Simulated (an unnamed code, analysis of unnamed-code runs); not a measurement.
# V_H in MgH2 (P4_2/mnm), charge 0, part 2 of 2

One charge state (0) of a vacancy in MgH2 (P4_2/mnm), run in a cell of 72 host atoms with 1 H taken out.

unnamed code; plane-wave PAW DFT, PBE; relaxation and single points of a defect supercell.

So far: The structure; Relaxation, PBE.

**3. Single point on the relaxed structure**

Level of this step: plane-wave PAW DFT, PBE; single point of a neutral defect supercell on the structure relaxed with PBE (unnamed code).

This run also reports how far each state near the gap is spread, and the spin density at the nuclei.

Input file q0_M1.point/input.yaml:

```yaml
crystal:
  checkpoint: "../q0_M1.relax_smeared.run"
  host: checkpoint
basis:
  ecutwfc: 420
  xc_grid: 2
hamiltonian:
  xc: pbe
kpoints:
  mp_grid: { grid: [1, 1, 1] }
magnetization:
  spin_polarized: true
  initial_magnetization: 1
  spin_locking: { lock_magnetization: hard }
scf:
  occupations: { method: fermi_dirac, width: 0.01 }
  max_iter: 60
output:
  forces: true
  eigenvalues: true
  charged_corrections:
    epsilon: [4.16, 4.16, 4.21]
    static_epsilon: [11.89, 11.89, 8.5]
    defect_position: [0.402172, 0.597828, 0.5]
  eigenstates: { localisation: true }
  populations: true
  efg: {}
  band_densities: [{ bands: [v1, v1] }, { bands: [c1, c1] }]
  write_density: true
  write_potential: true
  volumetric_format: npy
checkpoint:
  read: "../q0_M1.relax_smeared.run"
  write: "../q0_M1.point.run"
  compress: false
  write_wavefunctions: false
  write_every: 100000
```

Started as:

```bash
$ dft run input.yaml --threads 4 --pin off --max-ram 7536MiB --backend cpu --events-out ev --progress --plain --runs-dir out
```

Numbers of over 12 decimals in the logs are rounded to 6 here.

The log of the run:

```text
[...]
crystal.checkpoint: the structure is that of <dir>, a `relax` run, at its step 5: its result, under pbe at a charge of 0 e; 71 atoms read, 0 with a starting moment; crystal.structure_sha256 for this input is
[...]
Crystal: 71 atoms, lattice volume = 737.467 Å³
Basis set: ecut = 420 eV, 14371 PW (Γ), exchange–correlation on 128×128×128 points (8 copies of the dense FFT grid, shifted against one another)
Bands: 215, of which v1, the nominal top of the filled ones, is band 144 counted from 1 (143 counted from 0)
Symmetry: 1 space group operations
[...]
k-points: 1
[...]
Starting moments: Σ|m| = 1 μB on 71 of 71 sites; this step starts from the density that it was given
[...]
SCF iter   1: F=—  HF=-46927.946658 eV  |F-HF|=—  |Δ(HF+E_count)|=         —  Δρ=5.27e-7 (↑4.88e-7 ↓5.27e-7)  dr2=6.87e-9  dr2_m=1.09e-10  M=1.000 μB ∫|m|=1.066 μB  β_m=0.30  ethr=7.59e-12  ⟨swp⟩=5.0  Hψ=1055  notcnv=0
[...]
SCF iter   2: F=-46927.946658 eV  HF=-46927.946658 eV  |F-HF|=4.60e-9  |Δ(HF+E_count)|=   3.04e-9  Δρ=3.93e-7 (↑3.65e-7 ↓3.93e-7)  dr2=4.09e-9  dr2_m=6.31e-11  M=1.000 μB ∫|m|=1.066 μB  ethr=2.40e-12  ⟨swp⟩=5.5  Hψ=1395  notcnv=0
SCF 1 converged in 2 iterations: F = -46927.946658 eV  dr2 = 4.09e-9
[...]
SCF converged after 2 iterations
Magnetization: 1.0000 μB (144.0000 up, 143.0000 down)
Absolute magnetization: 1.0653 μB (∫|ρ↑−ρ↓|, with the PAW one-centre terms)
[...]
Per-site moments (μB) at R_I (Å): [(0.00093357, 0.802343), (0.000395892, 0.801301), (0.00205691, 0.804407), [... 68 left out ...]
Free energy (F): -46927.946658 eV
[...]
Internal energy: -46927.946658 eV  (E = F + TS)
E sigma→0 (E₀):  -46927.946658 eV
Fermi energy:    4.752531 (↑ 5.339196, ↓ 3.396658) eV
[...]
--- Forces (eV/Å), atoms counted from 1 ---
  atom   1  Mg     0.00087586     0.00059109     0.00068006
  atom   2  Mg     0.00013118     0.00002524     0.00028726
  [... 22 atoms left out ...]
  atom  25  Mg     0.00229894    -0.00243252    -0.00039392
  [... 1 atom left out ...]
  atom  27  H     -0.00003387     0.00110538    -0.00083208
  atom  28  H     -0.00131285    -0.00001896    -0.00078377
  [... 3 atoms left out ...]
  atom  32  H     -0.00051506     0.00115364     0.00032047
  [... 1 atom left out ...]
  atom  34  H     -0.00079772     0.00047977     0.00039987
  [... 12 atoms left out ...]
  atom  47  H      0.00185622    -0.00220677     0.00019305
  [... 13 atoms left out ...]
  atom  61  Mg    -0.00132246     0.00153829     0.00237101
  [... 2 atoms left out ...]
  atom  64  H      0.00162876     0.00044978    -0.00047523
  [... 2 atoms left out ...]
  atom  67  Mg    -0.00118159     0.00075124    -0.00234090
  [... 2 atoms left out ...]
  atom  70  H      0.00125885     0.00040618     0.00114714
  [... 1 atom left out ...]
  max |Σ_I F_I| component: 7.20e-6 eV/Å
--- PAW observables at the nuclei: V_zz in 10²¹ V/m², potentials from the cell's mean, atoms counted from 1 ---
  [... 48 lines on atoms farther from the defect left out ...]
  atom  25  Mg V_zz =    -0.903773   η = 0.4990   by run symmetry: allowed
            electrostatic potential = -1097.029525 V   contact ρ = 7797.307958 e/Å³   contact ρ_s (e/Å³): all electrons +0.658437, valence +0.651401
  [... 2 lines on atoms farther from the defect left out ...]
  atom  27  H  V_zz =    -0.526373   η = 0.6074   by run symmetry: allowed
[...]
atom  28  H  V_zz =    -0.526390   η = 0.6070   by run symmetry: allowed
[...]
atom  32  H  V_zz =    -0.526463   η = 0.6074   by run symmetry: allowed
[...]
atom  34  H  V_zz =    -0.526344   η = 0.6079   by run symmetry: allowed
[...]
atom  47  H  V_zz =    -0.497365   η = 0.3739   by run symmetry: allowed
[...]
atom  61  Mg V_zz =    +0.865456   η = 0.3547   by run symmetry: allowed
[...]
atom  64  H  V_zz =    -0.518156   η = 0.5981   by run symmetry: allowed
[...]
atom  67  Mg V_zz =    +0.864068   η = 0.3560   by run symmetry: allowed
[...]
atom  70  H  V_zz =    -0.518173   η = 0.5979   by run symmetry: allowed
[...]
--- Band table (eV) ---
[...]
--- Löwdin populations: 71 sites ---
  site symbol       q [e]    m [muB]
     0     Mg      8.5513     0.0033
     1     Mg      8.5492     0.0003
  [... 22 atoms left out ...]
    24     Mg      8.6735     0.1452
  [... 1 atom left out ...]
    26      H      1.6852     0.0111
    27      H      1.6852     0.0111
  [... 3 atoms left out ...]
    31      H      1.6852     0.0111
  [... 1 atom left out ...]
    33      H      1.6852     0.0111
  [... 12 atoms left out ...]
    46      H      1.6823     0.0402
  [... 13 atoms left out ...]
    60     Mg      8.6814     0.1423
  [... 2 atoms left out ...]
    63      H      1.6849     0.0114
  [... 2 atoms left out ...]
    66     Mg      8.6816     0.1426
  [... 2 atoms left out ...]
    69      H      1.6849     0.0114
  [... 1 atom left out ...]
  spilling = 0.007067 (of n_electrons = 287.000000)
--- Band densities, each state counted as filled ---
  window                                       electrons  max residual (eV)  cut levels
  bands: [v1, v1]                    1.000000 + 1.000000             1.1e-4           0
  bands: [c1, c1]                    1.000000 + 1.000000             1.5e-5           0
```

The job ended after 12 s (4 threads of Arm Neoverse V1, shared host; peak memory 1.1 GiB; 47 s of CPU time).

States next to the filling edge at the first k-point, on the run's own zero (eigenstates.tsv). The participation number counts the atoms that a state is spread over, of 71; bands count from 0.

```tsv
spin	band	energy (eV)	occupation	participation	largest share on	share
down	137	1.411	1.00	17.3	H32	0.07
down	138	1.413	1.00	18.0	H47	0.11
down	139	1.413	1.00	18.1	H12	0.12
down	140	1.414	1.00	17.2	H17	0.08
down	141	1.418	1.00	17.0	H10	0.15
down	142	1.418	1.00	17.3	H6	0.11
down	143	5.360	0.00	16.4	Mg67	0.13
down	144	6.567	0.00	58.6	H47	0.02
down	145	6.873	0.00	57.4	Mg2	0.03
down	146	6.947	0.00	43.8	Mg31	0.05
down	147	6.952	0.00	42.0	Mg7	0.07
up	138	1.397	1.00	17.5	H50	0.09
up	139	1.398	1.00	17.5	H39	0.08
up	140	1.404	1.00	15.4	H38	0.12
up	141	1.405	1.00	18.6	H65	0.11
up	142	1.412	1.00	17.2	H6	0.09
up	143	4.145	1.00	11.4	Mg25	0.16
up	144	6.534	0.00	59.0	H9	0.02
up	145	6.852	0.00	63.8	Mg55	0.02
up	146	6.934	0.00	47.6	Mg61	0.05
up	147	6.936	0.00	50.4	Mg25	0.05
up	148	6.956	0.00	45.1	Mg26	0.04
```

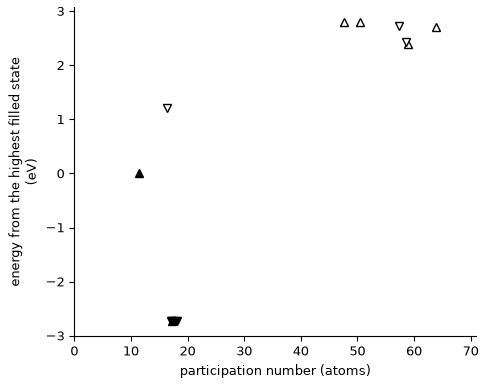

States next to the filling edge at the first k-point: energy against spread. Filled marks are occupied, open marks empty; triangles up and down are the spins.

Under PBE at the zone centre alone, the highest filled state is spin up, spread over 11 of 71 atoms, and the lowest empty one, 1.22 eV above it, is spin down, spread over 16 of 71 atoms.

Valence electrons by atom (Löwdin), nearest atoms first, with the excess over far atoms of the same element, which can also hold differences between inequivalent host sites (the log counts sites from 0):

```tsv
atom	distance from the centre (Å)	electrons	excess
Mg25	1.94	8.674	0.122
Mg67	1.98	8.682	0.130
Mg61	1.98	8.681	0.130
H47	2.48	1.682	-0.006
H32	2.74	1.685	-0.004
H27	2.74	1.685	-0.004
H28	2.74	1.685	-0.004
H34	2.75	1.685	-0.004
```

The atoms' spheres hold 0.19 of the 1 μB, none over 0.03 μB.

Contact couplings A = (2/3) μ0 ge μB gN μN ρs / (2S h), for each element's most abundant magnetic isotope:

```tsv
atom	isotope	distance from the centre (Å)	contact spin density (e/Å³)	A (MHz)
H47	1H	2.48	0.0566	37.5
Mg67	25Mg	1.98	0.797	-32.3
Mg61	25Mg	1.98	0.795	-32.3
Mg25	25Mg	1.94	0.658	-26.7
H28	1H	2.74	0.0238	15.7
H32	1H	2.74	0.0237	15.7
H27	1H	2.74	0.0237	15.7
H34	1H	2.75	0.0237	15.7
H15	1H	2.76	0.0228	15.1
H9	1H	2.76	0.0228	15.1
```

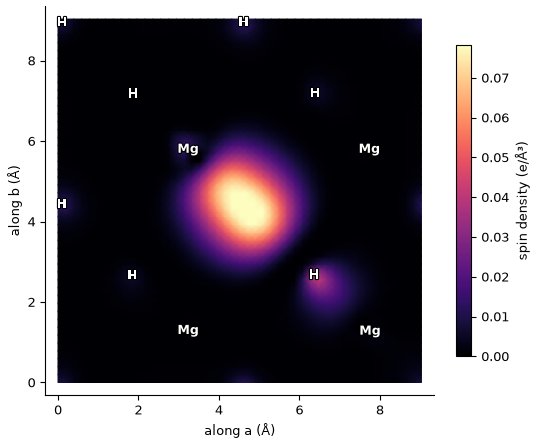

Spin density in the ab plane at fractional z = 0.500, through the centre, with atoms of Mg and H within 0.45 Å of it.

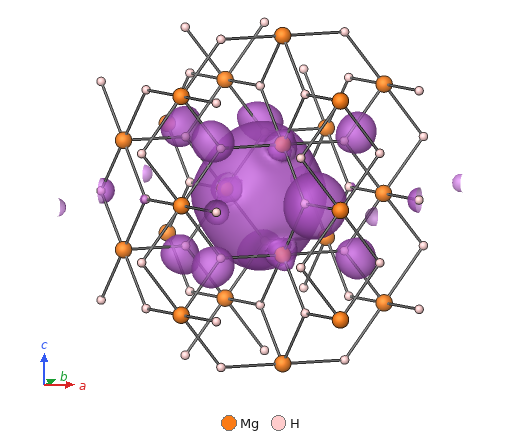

Surface of spin density = 0.0051 e/Å³, which holds about 70 % of the integral of its size. Atoms within 5.5 Å of the centre are drawn.

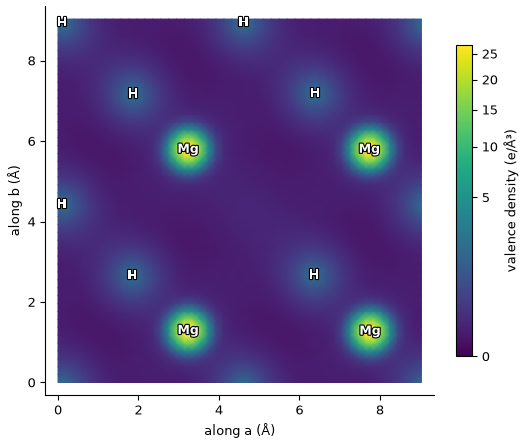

Valence density in the ab plane at fractional z = 0.500, through the centre, with atoms of Mg and H within 0.45 Å of it. It is the smooth field of the valence electrons, not physical close to the nuclei. The colour scale is stretched toward low values.

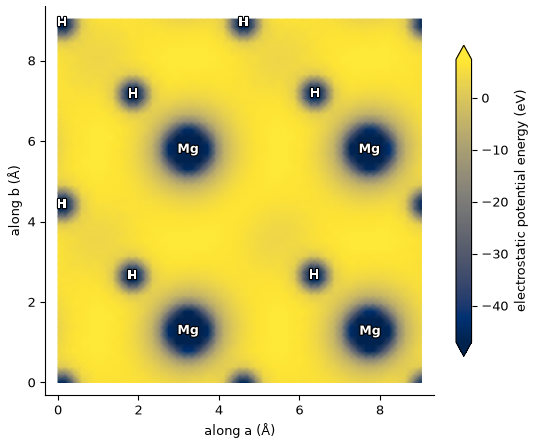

Electrostatic potential energy in the ab plane at fractional z = 0.500, through the centre, with atoms of Mg and H within 0.45 Å of it. With pseudopotentials it is smooth inside the atoms' cores, unlike the true potential.

From the caveats of place-levels on the PBE run of this state at the zone centre alone, each cut to its opening words:

- charge 0 (1 μB): its only k-point is the zone centre, where a defect's energies can be off by tenths of an eV or more
- charge 0 (1 μB): flagged: stability check not made

**4. Results**

| Quantity | Value |
| --- | --- |
| charge | 0 |
| total moment | 1.00 μB, locked in the input |
| energy gained in the first finished relaxation of this state as set up | 0.44 eV, from the randomly displaced start |
| largest displacement from the ideal sites | 0.02 Å |
| atoms nearest to the centre | Mg 1.94, Mg 1.98, Mg 1.98, H 2.48, H 2.74, H 2.74, H 2.74, H 2.75, H 2.76, H 2.76, H 2.76, H 2.76 Å |
| highest filled state at the first k-point | spin up, spread over 11 of 71 atoms |
| lowest empty state at the first k-point | 1.22 eV above it, spin down, spread over 16 of 71 atoms |
| largest contact hyperfine coupling | 38 MHz (1H, H47) |

**Reading.** At charge 0 the cell relaxes by 0.44 eV from its start (a figure that depends in part on that start) in its first finished relaxation; after the last one (PBE) atoms stand up to 0.02 Å from the ideal sites; at the first k-point the highest filled state is spread over 11 of 71 atoms and the lowest empty one lies 1.22 eV above it. place-levels (PBE) holds charge 0 at 1 μB. The energy fell by 0.437 eV from the randomly displaced start; against the sites as typed, H47 ends farthest off, by 0.02 Å, once the mean shift is taken out. Keep in mind: sampling at the zone centre alone can move energies of charged and open-shell states by tenths of an eV or more in cells of this size; PBE makes the gap too small and tends to spread out bound carriers.

[Logs are printed without paths, hosts, clocks, repeated set-up lines and the standing remarks that a program may print on its own settings, such as how far it seeks lower states.]

[Hosts, paths, dates, database ids (printed as entryN), source tags and the programs' standing remarks are cut or masked in the printed files.]

[A defect's name tells the site on which it was built; relaxed atoms can leave that site.]

[For some hosts the program warned that the k-mesh of the response run may be too coarse for force constants and the static dielectric constant; such warnings are not shown here.]
